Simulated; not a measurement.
# Cost against accuracy in the optics of HgI2 (model structure), part 2 of 2

Aim: to see which settings the spectrum of HgI2 (model structure) depends on, and what each costs. The structure is a model built here, which may or may not match a known phase.

DFT, PBE, plane-wave PAW, default files, scalar-relativistic, independent-particle optical response without local fields.

So far. Step 4 (Functional r2SCAN): The static polarisability goes from 3.61 to 3.11 Å, the least direct gap goes from 1.59 to 1.85 eV, the onset goes from 1.99 to 2.34 eV and the strongest peak, at 3.00 eV before, now lies at 5.76 eV (another peak of like height takes the lead), at 1.7 times the base run's time.

## (7) Coarser mesh, 6×6×1

The spectrum is a sum over the zone, so the mesh is the first thing to converge.

Input file input.yaml:

```yaml
crystal:
  lattice:
    - [4.3744154509, 0.0, 0.0]
    - [2.1872077255, 3.7883549072, 0.0]
    - [0.0, 0.0, 18.48]
  atoms:
    - { symbol: Hg, position: [0.0, 0.0, 0.5] }
    - { symbol: I, position: [0.6666666667, 0.6666666667, 0.405832942] }
    - { symbol: I, position: [0.3333333333, 0.3333333333, 0.594167058] }
kpoints:
  mp_grid: { grid: [7, 7, 1] }
scf:
  occupations: { method: fixed }
hamiltonian:
  xc: pbe
  pseudopotentials: { kind: paw }
output:
  optics:
    e_range: [0, 12]
    de: 0.05
    sigma: 0.05
    nscf_kmesh: { grid: [6, 6, 1] }
    bands: { spectra_wanted_up_to: 12 }
```

Run with:

```console
$ dft run input.yaml --threads 4 --pin off --max-ram 8192MiB --backend cpu --events-out ev --progress --plain --runs-dir out
```

Numbers of over 12 decimals in the logs are rounded to 6 here.

Log:

```text
[...]
Crystal: 3 atoms, lattice volume = 306.248 Å³
Basis set: ecut = 420 eV, 6031 PW (Γ)
Bands: 33, of which v1, the nominal top of the filled ones, is band 27 counted from 1 (26 counted from 0)
[...]
k-points: 8 of 49
[...]
SCF 1 converged in 10 iterations: F = -28839.961186 eV  dr2 = 3.41e-13
[...]
SCF converged after 10 iterations
Free energy (F): -28839.961186 eV
[...]
Fermi energy:    -1.674113 eV
[...]
(head of the table of spectra)
# eps_inf(xx yy zz) = 3.452517 3.452517 3.021196
# eps_inf_bands = all
# eps_inf_summed_bands(xx yy zz) = 3.385290 3.385290 2.953778
# eps_inf_completed(xx yy zz) = 3.452517 3.452517 3.021196
# k_sum = mesh_cells
# eps2_relative_error = 0.0038
# eps_inf_relative_error = 0.0038
# f_sum_n_eff(xx yy zz) = 21.207003 21.207003 21.148387 of n_electrons = 54.000000
# f_sum_n_eff_momentum_only(xx yy zz) = 15.335454 15.335454 15.241246
# n_bands = 67
# n_bands_set_by = photon_energy
# valid_up_to_ev = 16.927039
# evaluated_top_ev = 132.450000
# all_electron_strengths = true
# band_completion = completed
# lanczos_steps = 14
# wanted_up_to_ev = 12.000000
# change_inside_cells = 0.0041 (estimated)
```

Elapsed: 6.7 s, on 4 threads of AMD EPYC 9R45, shared host; peak memory 1.1 GiB; 25 s of CPU time.

Read-outs, printed or worked out from the files:

- static polarisability along x: 3.607 Å
- onset (0.5 % absorbance, or the direct gap if higher): 1.986 eV
- strongest absorbance peak: 3.002 eV
- peak absorbance: 23.08 %
- least direct gap on the mesh: 1.590 eV
- bands summed: 67
- spectra valid up to: 16.93 eV
- program's estimate of the k-sum error in Im epsilon: 0.38 %
- electrons in the f-sum: 21.21

The absorbance of the free sheet has structure finer than the step of the table below, so its rows give means over 0.5 eV, whole bins alone (the curve runs from 0 to 12 eV). Peaks (eV: height): base run 3.00: 23.1, 5.20: 21.8, 6.40: 19.4, 6.60: 16.5, 7.05: 13.9, 8.40: 13.8, 10.10: 8.80; coarser mesh, 6×6×1 3.00: 23.1, 5.20: 21.8, 6.40: 19.4, 6.60: 16.5, 7.05: 13.9, 8.40: 13.8, 10.10: 8.78.

The runs together. Table of absorbance of the free sheet by photon energy; means over each step:

| photon energy (eV) | base run (%) | coarser mesh, 6×6×1 (%) |
| --- | --- | --- |
| 1.0 | 0 | 0 |
| 1.5 | 0.0242 | 0.0244 |
| 2.0 | 0.641 | 0.642 |
| 2.5 | 4.97 | 4.96 |
| 3.0 | 13.2 | 13.2 |
| 3.5 | 7.18 | 7.17 |
| 4.0 | 6.67 | 6.68 |
| 4.5 | 3.07 | 3.07 |
| 5.0 | 9.86 | 9.85 |
| 5.5 | 9.81 | 9.83 |
| 6.0 | 8.09 | 8.09 |
| 6.5 | 14.9 | 15.0 |
| 7.0 | 10.8 | 10.8 |
| 7.5 | 8.04 | 8.04 |
| 8.0 | 7.70 | 7.71 |
| 8.5 | 11.6 | 11.6 |
| 9.0 | 8.71 | 8.72 |
| 9.5 | 6.97 | 6.98 |
| 10.0 | 7.72 | 7.72 |
| 10.5 | 6.64 | 6.65 |
| 11.0 | 6.29 | 6.29 |
| 11.5 | 5.92 | 5.93 |

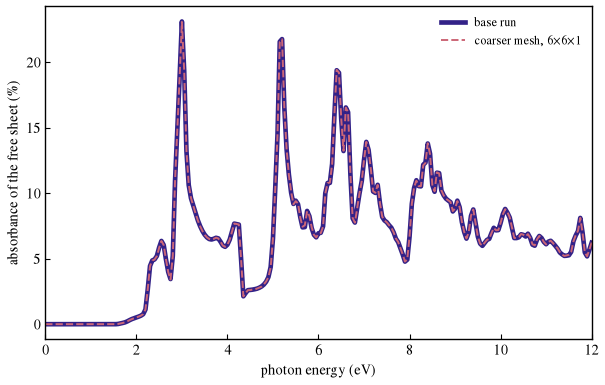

Absorbance of the free sheet against photon energy.

The static polarisability stays at 3.61 Å, the least direct gap stays at 1.59 eV, the onset stays at 1.99 eV and the strongest peak stays at 3.00 eV, in 50 % of the base run's time.

## (8) Functional LDA

The cell stays as it is, so only the potential changes with the functional.

This step: DFT, LDA, plane-wave PAW, default files, scalar-relativistic, independent-particle optical response without local fields.

input.yaml, as its differences from that of step 7:

```diff
@@ -14,3 +14,3 @@
 hamiltonian:
-  xc: pbe
+  xc: lda
   pseudopotentials: { kind: paw }
@@ -21,3 +21,3 @@
     sigma: 0.05
-    nscf_kmesh: { grid: [6, 6, 1] }
+    nscf_kmesh: { grid: [12, 12, 1] }
     bands: { spectra_wanted_up_to: 12 }
```

Log:

```text
[...]
Crystal: 3 atoms, lattice volume = 306.248 Å³
Basis set: ecut = 420 eV, 6031 PW (Γ)
Bands: 33, of which v1, the nominal top of the filled ones, is band 27 counted from 1 (26 counted from 0)
[...]
k-points: 8 of 49
[...]
SCF 1 converged in 9 iterations: F = -28234.557005 eV  dr2 = 3.70e-12
[...]
SCF converged after 9 iterations
Free energy (F): -28234.557005 eV
[...]
Fermi energy:    -1.900441 eV
[...]
(head of the table of spectra)
# eps_inf(xx yy zz) = 3.615571 3.615571 3.097333
# eps_inf_bands = all
# eps_inf_summed_bands(xx yy zz) = 3.548153 3.548153 3.029757
# eps_inf_completed(xx yy zz) = 3.615571 3.615571 3.097333
# k_sum = mesh_cells
# eps2_relative_error = 0.0013
# eps_inf_relative_error = 0.0038
# f_sum_n_eff(xx yy zz) = 21.291102 21.291102 21.245168 of n_electrons = 54.000000
# f_sum_n_eff_momentum_only(xx yy zz) = 15.401631 15.401631 15.303494
# n_bands = 67
# n_bands_set_by = photon_energy
# valid_up_to_ev = 16.978386
# evaluated_top_ev = 132.650000
# all_electron_strengths = true
# band_completion = completed
# lanczos_steps = 10
# wanted_up_to_ev = 12.000000
# change_inside_cells = 0.0011 (estimated)
```

The job ended after 13 s (4 threads; peak memory 1.4 GiB).

Numbers from this step:

* static polarisability along x: 3.846 Å
* onset (0.5 % absorbance, or the direct gap if higher): 1.837 eV
* strongest absorbance peak: 5.007 eV
* peak absorbance: 23.83 %
* least direct gap on the mesh: 1.479 eV
* spectra valid up to: 16.98 eV
* program's estimate of the k-sum error in Im epsilon: 0.13 %
* electrons in the f-sum: 21.29

The absorbance of the free sheet has structure finer than the step of the table below, so its rows give means over 0.5 eV, whole bins alone (the curve runs from 0 to 12 eV). Peaks (eV: height): base run 3.00: 23.1, 5.20: 21.8, 6.40: 19.4, 6.60: 16.5, 7.05: 13.9, 8.40: 13.8, 10.10: 8.80; functional LDA 2.90: 22.6, 4.20: 9.27, 5.00: 23.7, 6.35: 20.8, 6.55: 16.2, 6.95: 14.2, 8.20: 13.8.

The runs together. Absorbance of the free sheet against photon energy; means over each step:

| photon energy (eV) | base run (%) | functional LDA (%) |
| --- | --- | --- |
| 1.0 | 0 | 0 |
| 1.5 | 0.0242 | 0.0869 |
| 2.0 | 0.641 | 1.70 |
| 2.5 | 4.97 | 5.33 |
| 3.0 | 13.2 | 13.6 |
| 3.5 | 7.18 | 6.64 |
| 4.0 | 6.67 | 6.86 |
| 4.5 | 3.07 | 3.19 |
| 5.0 | 9.86 | 13.1 |
| 5.5 | 9.81 | 8.25 |
| 6.0 | 8.09 | 8.48 |
| 6.5 | 14.9 | 14.1 |
| 7.0 | 10.8 | 10.9 |
| 7.5 | 8.04 | 6.98 |
| 8.0 | 7.70 | 9.18 |
| 8.5 | 11.6 | 10.7 |
| 9.0 | 8.71 | 8.04 |
| 9.5 | 6.97 | 6.87 |
| 10.0 | 7.72 | 7.42 |
| 10.5 | 6.64 | 6.47 |
| 11.0 | 6.29 | 6.03 |
| 11.5 | 5.92 | 6.17 |

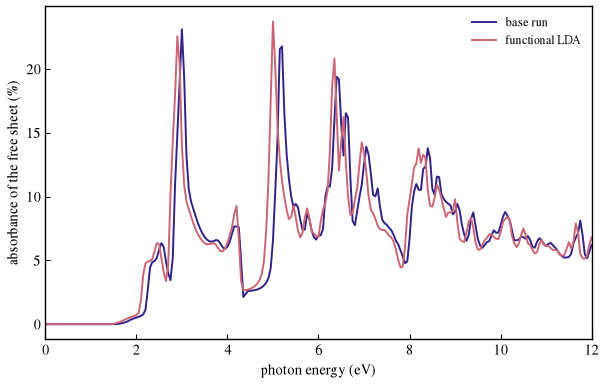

Absorbance of the free sheet, plotted against photon energy.

The static polarisability goes from 3.61 to 3.85 Å, the least direct gap goes from 1.59 to 1.48 eV, the onset goes from 1.99 to 1.84 eV and the strongest peak, at 3.00 eV before, now lies at 5.01 eV (another peak of like height takes the lead), at about the same cost.

## (9) The ladder

Missteps, static runs and runs along another axis are left out of this table.

Times are for 4 threads of AMD EPYC 9R45, shared host. The runs compared:

| no. | run | strongest absorbance peak (eV) | static polarisability along x (Å) | least direct gap on the mesh (eV) | onset (0.5 % absorbance, or the direct gap if higher) (eV) | time | memory (GiB) |
| --- | --- | --- | --- | --- | --- | --- | --- |
| 1 | spectrum | 3.002 | 3.606 | 1.590 | 1.986 | 13 s | 1.3 |
| 2 | functional r2SCAN | 5.759 | 3.108 | 1.851 | 2.337 | 23 s | 1.7 |
| 3 | spin-orbit coupling | 4.895 | 3.761 | 1.434 | 1.887 | 1.8 min | 2.6 |
| 4 | coarser mesh, 6×6×1 | 3.002 | 3.607 | 1.590 | 1.986 | 6.7 s | 1.1 |
| 5 | functional LDA | 5.007 | 3.846 | 1.479 | 1.837 | 13 s | 1.4 |

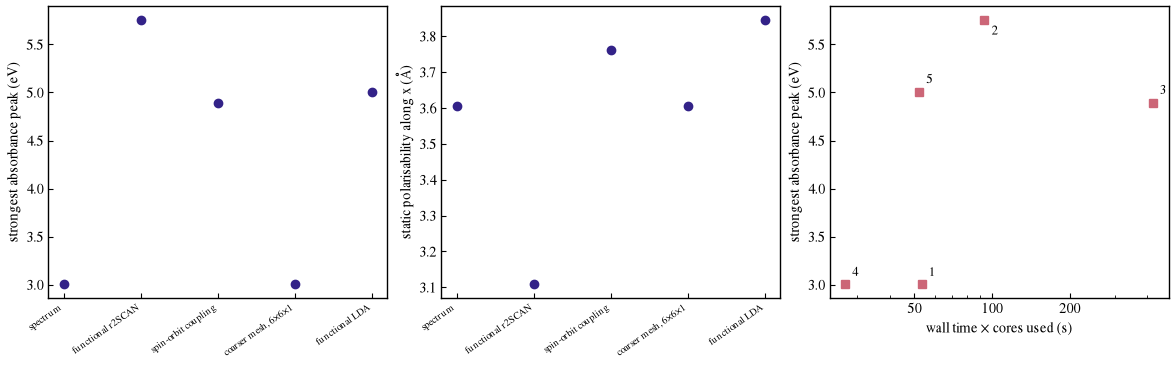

The series as plots; the last panel sets the first result against cost, with the runs numbered as in the table.

## (10) Results

```json
{
 "static polarisability along x": "3.61 Å",
 "onset (0.5 % absorbance, or the direct gap if higher)": "1.99 eV",
 "strongest absorbance peak": "3.00 eV",
 "peak absorbance": "23.1 %"
}
```

What this shows: The static polarisability, missteps apart, moves most in “functional r2SCAN” (-14 %), “functional LDA” (+7 %) and “spin-orbit coupling” (+4 %). It changes by under 1 % in “coarser mesh, 6×6×1”. In the base run the highest peak of the absorbance is 23.1 % of normally incident light, at 3.00 eV (E ∥ x, up to 12 eV). Excitons and phonon-assisted transitions are missing, and so are local fields; PBE gaps are as a rule too small, which pulls the onset down and the polarisability up, while the missing spin-orbit coupling works the other way with such heavy atoms. In the base run ε includes the program's bounded estimate of what the bands above those summed add. Spin-orbit coupling is left out of the base run although heavy atoms are present. In the base run the cell is 18.5 Å high, and the in-plane polarisability is (ε − 1) times that height over 4π; a run in another cell uses its own height.

[Logs are printed without paths, hosts, clocks, repeated set-up lines and the standing remarks that a program may print on its own settings, such as how far it seeks lower states.]

[Hosts, paths, dates, database ids (printed as entryN), source tags and the programs' standing remarks are cut or masked in the printed files.]
